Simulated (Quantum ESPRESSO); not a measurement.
## Li2O (Fm-3m): a mode Grüneisen parameter, worked out

Wanted: a fit of frequency against volume for Li2O (Fm-3m), tested on a run that is left out of it.

Main program and level: Quantum ESPRESSO 7.5; DFT LDA, scalar-relativistic, plane waves, PseudoDojo norm-conserving pseudopotentials.

### 1. The relaxed structure

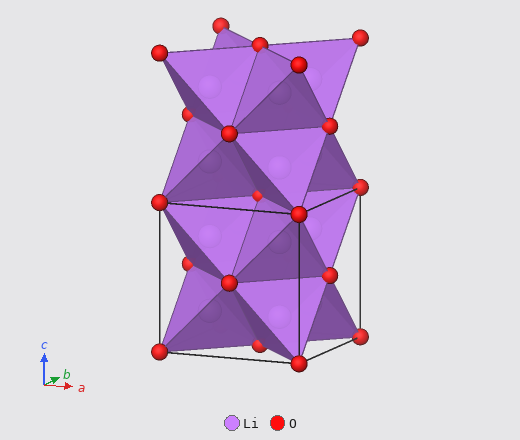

The starting structure, seen slightly off an axis (lithium purple, oxygen red). 1×1×2 cells are drawn. This picture shows the conventional cell, with its axes. Some periodic images of atoms are drawn too.

Coordinates:

```cif
data_structure
_symmetry_space_group_name_H-M 'Fm-3m'
_symmetry_Int_Tables_number 225
_cell_length_a 4.4911
_cell_length_b 4.4911
_cell_length_c 4.4911
_cell_angle_alpha 90.000
_cell_angle_beta 90.000
_cell_angle_gamma 90.000
_cell_volume 90.58
loop_
_atom_site_label
_atom_site_type_symbol
_atom_site_symmetry_multiplicity
_atom_site_Wyckoff_symbol
_atom_site_fract_x
_atom_site_fract_y
_atom_site_fract_z
_atom_site_occupancy
Li1 Li 8 c 0.75000 0.25000 0.75000 1
O1 O 4 a 0.00000 0.00000 0.00000 1
```

This is the cell after its relaxation at this level of theory, not the database cell from which that began.

### 2. Runs at several volumes

The relaxed cell is scaled uniformly; in this structure symmetry fixes all atoms, so nothing has to be relaxed anew. Each volume gets a ground state and a response at Γ. The mode followed is the highest one without the macroscopic field, of symmetry T2g; longitudinal polar modes lie higher. Cutoff 92 Ry, k mesh 8×8×8.

From the response at V/V₀ = 0.94:

The log of the run:

```text
[banners, grids, parts of the stress and lines that vanish by symmetry left out]
Program PHONON v.7.5
     Reading xml data from directory:

[...]
Exchange-correlation= PW
                           (   1   4   0   0   0   0   0)
[...]
kinetic-energy cut-off    =      92.0000  Ry
     charge density cut-off    =     368.0000  Ry
     convergence threshold     =      1.0E-18
[...]
Exchange-correlation= PW
                           (   1   4   0   0   0   0   0)
[...]
q = (   0.0000000   0.0000000   0.0000000 )
     49 Sym.Ops. (with q -> -q+G )
     G cutoff =  644.2767  (  17153 G-vectors)     FFT grid: ( 36, 36, 36)
     number of k points=    29
[...]
Mode symmetry, O_h (m-3m)  point group:
[...]
Dielectric constant
[...]
End of electric fields calculation
          Dielectric constant in cartesian axis
          (       2.888469634      -0.000000000      -0.000000000 )
          (      -0.000000000       2.888469634       0.000000000 )
          (       0.000000000       0.000000000       2.888469634 )
          Effective charges (d Force / dE) in cartesian axis without acoustic sum rule applied (asr)
           atom    1  Li    Mean Z*:        0.87869
      Ex  (        0.87869        0.00000        0.00000 )
      Ey  (       -0.00000        0.87869       -0.00000 )
      Ez  (        0.00000       -0.00000        0.87869 )
           atom    2  Li    Mean Z*:        0.87869
      Ex  (        0.87869        0.00000        0.00000 )
      Ey  (        0.00000        0.87869       -0.00000 )
      Ez  (        0.00000       -0.00000        0.87869 )
           atom    3  O     Mean Z*:       -1.75699
      Ex  (       -1.75699        0.00000        0.00000 )
      Ey  (        0.00000       -1.75699        0.00000 )
      Ez  (        0.00000        0.00000       -1.75699 )
          Effective charges Sum: Mean:        0.00039
[...]
Effective charges (d Force / dE) in cartesian axis with asr applied:
           atom    1  Li    Mean Z*:        0.87856
[...]
atom    2  Li    Mean Z*:        0.87856
[...]
atom    3  O     Mean Z*:       -1.75712
[...]
Representation #   1 modes #   1   2   3
[...]
End of self-consistent calculation
     Convergence has been achieved
     Representation #   2 modes #   4   5   6
[...]
End of self-consistent calculation
     Convergence has been achieved
     Representation #   3 modes #   7   8   9
[...]
End of self-consistent calculation
     Convergence has been achieved
[...]
Dielectric constant in cartesian axis
          (       2.888469634      -0.000000000      -0.000000000 )
          (      -0.000000000       2.888469634       0.000000000 )
          (       0.000000000       0.000000000       2.888469634 )
          Effective charges (d Force / dE) in cartesian axis without acoustic sum rule applied (asr)
           atom    1  Li    Mean Z*:        0.87869
      Ex  (        0.87869        0.00000        0.00000 )
      Ey  (       -0.00000        0.87869       -0.00000 )
      Ez  (        0.00000       -0.00000        0.87869 )
           atom    2  Li    Mean Z*:        0.87869
      Ex  (        0.87869        0.00000        0.00000 )
      Ey  (        0.00000        0.87869       -0.00000 )
      Ez  (        0.00000       -0.00000        0.87869 )
           atom    3  O     Mean Z*:       -1.75699
      Ex  (       -1.75699        0.00000        0.00000 )
      Ey  (        0.00000       -1.75699        0.00000 )
      Ez  (        0.00000        0.00000       -1.75699 )
          Effective charges Sum: Mean:        0.00039
[...]
Effective charges (d Force / dE) in cartesian axis with asr applied:
           atom    1  Li    Mean Z*:        0.87856
[...]
atom    2  Li    Mean Z*:        0.87856
[...]
atom    3  O     Mean Z*:       -1.75712
[...]
q = (    0.000000000   0.000000000   0.000000000 )
[...]
freq (    1) =       0.044011 [THz] =       1.468063 [cm-1]
     freq (    2) =       0.044011 [THz] =       1.468063 [cm-1]
     freq (    3) =       0.044011 [THz] =       1.468063 [cm-1]
     freq (    4) =      16.095109 [THz] =     536.875051 [cm-1]
     freq (    5) =      16.095109 [THz] =     536.875051 [cm-1]
     freq (    6) =      16.095109 [THz] =     536.875051 [cm-1]
     freq (    7) =      18.088970 [THz] =     603.383084 [cm-1]
     freq (    8) =      18.088970 [THz] =     603.383084 [cm-1]
     freq (    9) =      18.088970 [THz] =     603.383084 [cm-1]
[...]
Mode symmetry, O_h (m-3m)  point group:
     freq (   1-   3) =          1.5  [cm-1]   --> T_1u G_15  G_4- I
     freq (   4-   6) =        536.9  [cm-1]   --> T_1u G_15  G_4- I
     freq (   7-   9) =        603.4  [cm-1]   --> T_2g G_25' G_5+ R

   JOB DONE.
```

One volume, V/V₀ = 1, is held back as a test.

```
V/V₀  volume (Å³/atom)  pressure (GPa)   ω (cm⁻¹)
0.94             7.096            6.59     603.38
0.97             7.322            3.05     582.46
   1             7.549            0.00  held back
1.03             7.775           -2.63     544.36
1.06             8.002           -4.90     526.99
```

### 3. The fit

The mode Grüneisen parameter is γ = −d ln ω / d ln V.

```
ln(V/V₀)    ln ω
 -0.0619  6.4025
 -0.0305  6.3673
  0.0296  6.2996
  0.0583  6.2672
```

A straight line through these points has the slope -1.127, so γ = 1.13; at V/V₀ = 1 it predicts ω = exp(6.3329 + 0.0000) = 562.78 cm⁻¹.

A parabola of pressure against ln V through V/V₀ = 0.97, 1 and 1.03 gives the bulk modulus B = −dP/d ln V = 94 GPa at V₀. With ω₀ from the fitted line the pressure coefficient follows as dω/dP = γ ω₀ / B = 1.13 × 562.8 / 94 = 6.71 cm⁻¹/GPa.

### 4. The run that was held back

The log of the run:

```text
[banners, grids, parts of the stress and lines that vanish by symmetry left out]
[banner, memory and clock lines left out]
Program PHONON v.7.5

[...]
Exchange-correlation= PW
                           (   1   4   0   0   0   0   0)
[...]
kinetic-energy cut-off    =      92.0000  Ry
     charge density cut-off    =     368.0000  Ry
     convergence threshold     =      1.0E-18
[...]
Exchange-correlation= PW
                           (   1   4   0   0   0   0   0)
[...]
q = (   0.0000000   0.0000000   0.0000000 )
     49 Sym.Ops. (with q -> -q+G )
     G cutoff =  671.4091  (  18149 G-vectors)     FFT grid: ( 40, 40, 40)
     number of k points=    29
[...]
Mode symmetry, O_h (m-3m)  point group:
[...]
Dielectric constant
[...]
End of electric fields calculation
          Dielectric constant in cartesian axis
          (       2.896851356       0.000000000       0.000000000 )
          (       0.000000000       2.896851356      -0.000000000 )
          (       0.000000000      -0.000000000       2.896851356 )
          Effective charges (d Force / dE) in cartesian axis without acoustic sum rule applied (asr)
           atom    1  Li    Mean Z*:        0.88901
      Ex  (        0.88901        0.00000        0.00000 )
      Ey  (        0.00000        0.88901       -0.00000 )
      Ez  (        0.00000        0.00000        0.88901 )
           atom    2  Li    Mean Z*:        0.88901
      Ex  (        0.88901        0.00000        0.00000 )
      Ey  (        0.00000        0.88901       -0.00000 )
      Ez  (        0.00000       -0.00000        0.88901 )
[...]
(       0.000000000      -0.000000000       2.896851356 )
          Effective charges (d Force / dE) in cartesian axis without acoustic sum rule applied (asr)
           atom    1  Li    Mean Z*:        0.88901
      Ex  (        0.88901        0.00000        0.00000 )
      Ey  (        0.00000        0.88901       -0.00000 )
      Ez  (        0.00000        0.00000        0.88901 )
           atom    2  Li    Mean Z*:        0.88901
      Ex  (        0.88901        0.00000        0.00000 )
      Ey  (        0.00000        0.88901       -0.00000 )
      Ez  (        0.00000       -0.00000        0.88901 )
           atom    3  O     Mean Z*:       -1.77760
      Ex  (       -1.77760       -0.00000       -0.00000 )
      Ey  (       -0.00000       -1.77760        0.00000 )
      Ez  (       -0.00000        0.00000       -1.77760 )
          Effective charges Sum: Mean:        0.00041
[...]
Effective charges (d Force / dE) in cartesian axis with asr applied:
           atom    1  Li    Mean Z*:        0.88887
[...]
atom    2  Li    Mean Z*:        0.88887
[...]
atom    3  O     Mean Z*:       -1.77774
[...]
q = (    0.000000000   0.000000000   0.000000000 )
[...]
freq (    1) =      -0.026256 [THz] =      -0.875813 [cm-1]
     freq (    2) =      -0.026256 [THz] =      -0.875813 [cm-1]
     freq (    3) =      -0.026256 [THz] =      -0.875813 [cm-1]
     freq (    4) =      14.421766 [THz] =     481.058335 [cm-1]
     freq (    5) =      14.421766 [THz] =     481.058335 [cm-1]
     freq (    6) =      14.421766 [THz] =     481.058335 [cm-1]
     freq (    7) =      16.873052 [THz] =     562.824439 [cm-1]
     freq (    8) =      16.873052 [THz] =     562.824439 [cm-1]
     freq (    9) =      16.873052 [THz] =     562.824439 [cm-1]
[...]
Mode symmetry, O_h (m-3m)  point group:
     freq (   1-   3) =         -0.9  [cm-1]   --> T_1u G_15  G_4- I
     freq (   4-   6) =        481.1  [cm-1]   --> T_1u G_15  G_4- I
     freq (   7-   9) =        562.8  [cm-1]   --> T_2g G_25' G_5+ R
```

It gives 562.82 cm⁻¹ against the predicted 562.78 cm⁻¹, a miss of 0.04 cm⁻¹.

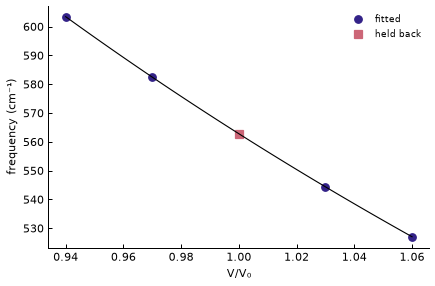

Frequency against volume, with the power-law fit.

### 5. What came out

- mode Grüneisen parameter: 1.127
- bulk modulus: 94.5 GPa
- pressure coefficient: 6.71 cm⁻¹/GPa

The highest optical mode of Li2O (Fm-3m) without the LO-TO term stiffens by 6.71 cm⁻¹ a GPa near the relaxed volume, with γ = 1.13. The power law meets all 5 runs within 0.01 %. Such a coefficient turns a measured shift of this mode into a hydrostatic stress; uniaxial or biaxial stress splits the mode and needs deformation potentials. These are harmonic values at zero temperature for the structure held cubic, which a run at Γ can't show to be stable; the bulk modulus rests on three points.

Wall times in the study that this comes from, which may hold more runs than are used here (LDA, Li2O, 3 atoms, k-mesh 8×8×8, cutoff 92 Ry), all on 4 MPI ranks of Arm Neoverse V1, shared host:

| program | run | runs | wall time |
| --- | --- | --- | --- |
| Quantum ESPRESSO's pw.x | SCF | 5 | 3.2 to 4.1 s each |
| Quantum ESPRESSO's ph.x | phonons by linear response | 5 | 50 to 63 s each |

Each time is that of one step. Some steps read the files of earlier runs, which need not all be listed here.

[Host names and launcher messages were left out of these logs when they were recorded.]

[Logs are printed without paths, hosts, clocks, repeated set-up lines and the standing remarks that a program may print on its own settings, such as how far it seeks lower states.]

[Hosts, paths, dates, database ids (printed as entryN), source tags and the programs' standing remarks are cut or masked in the printed files.]
